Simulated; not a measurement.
## Single-point calculation of CH$_{4}$S$_{2}$Si

System: CH$_{4}$S$_{2}$Si.
Method: RKS B3LYP-D4/def2-TZVPPD.

The geometry: rigid move from PBE0-D4/def2-TZVP.

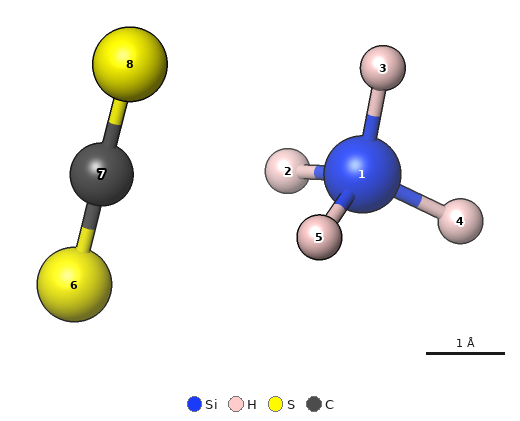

Figure 1. The structure (ball-and-stick view, seen at a tilt; atoms are numbered from 1 in the order of the input). Bond lengths as drawn: C–S 1.55 Å and H–Si 1.48 to 1.49 Å.

### Input file
```yaml
crystal:
  periodic: [false, false, false]
  atoms:
    - {symbol: Si, position_ang: [-0.012748, -0.146219, -1.424716]}
    - {symbol: H, position_ang: [-1.145342, 0.517683, -0.731808]}
    - {symbol: H, position_ang: [1.050493, 0.849827, -1.710785]}
    - {symbol: H, position_ang: [-0.492807, -0.731799, -2.702864]}
    - {symbol: H, position_ang: [0.532788, -1.225265, -0.563498]}
    - {symbol: S, position_ang: [-1.074761, -0.820801, 2.375575]}
    - {symbol: C, position_ang: [0.019147, 0.206203, 1.997521]}
    - {symbol: S, position_ang: [1.112293, 1.231271, 1.606800]}
basis:
  gaussian: {orbitals: "def2-TZVPPD.json"}
hamiltonian: {xc: {name: B3LYP}, dispersion: d4}
```

Command:
```bash
dft run in.yaml --threads 4 --pin off --events-out ev --progress --plain --max-ram 9574MiB
```

### The program's output
```
Functional definition: B3LYP
  name "B3LYP"
  cite "Stephens, Devlin, Chabalowski & Frisch, J. Phys. Chem. 98, 11623 (1994) doi:10.1021/j100096a001"
  cite "Becke, Phys. Rev. A 38, 3098 (1988) doi:10.1103/PhysRevA.38.3098"
  cite "Lee, Yang & Parr, Phys. Rev. B 37, 785 (1988) doi:10.1103/PhysRevB.37.785"
  cite "Vosko, Wilk & Nusair, Can. J. Phys. 58, 1200 (1980) doi:10.1139/p80-159"
  parameter a0 = 0.2
  parameter ax = 0.72
  parameter ac = 0.81
  exchange = (1 - a0 - ax)*slater_x + ax*b88_x + a0*exact_x
  correlation = (1 - ac)*vwn_rpa_c + ac*lyp_c
1413 factors; their error is unknown
mean field evaluation 1: about -30649.3155 eV, gradient 4.0e1 eV
mean field evaluation 2: about -30638.4446 eV, gradient 7.4e1 eV
mean field evaluation 4: about -30653.0256 eV, gradient 2.1e0 eV
mean field evaluation 8: about -30653.0342 eV, gradient 1.3e-1 eV
mean field evaluation 16: about -30653.0870 eV, gradient 7.4e-5 eV
mean field -30653.08697173 eV, -1126.4801688024 hartree, gradient 7.4e-5 eV, S^2 0.000000; 0 other end points of the search recorded, 0 dependent functions left out
reference -30653.08728992 eV, -1126.4801804959 hartree; 28, 28 occupied and 227, 227 virtual orbitals, 1413 factors
Total energy: -30653.42735110 eV, -1126.4926775137 hartree
```

### Key numbers

```csv
quantity,value
outcome,converged
total energy,−30653.4274 eV
mean-field energy,−30653.0873 eV
dispersion energy,−0.3401 eV
SCF solution under orbital rotations,stable
hardware,"4 threads of Arm Neoverse V1, 23 GiB of memory available, shared host"
wall time,3.4 s (CPU time 12 s)
peak memory,0.56 GiB
```
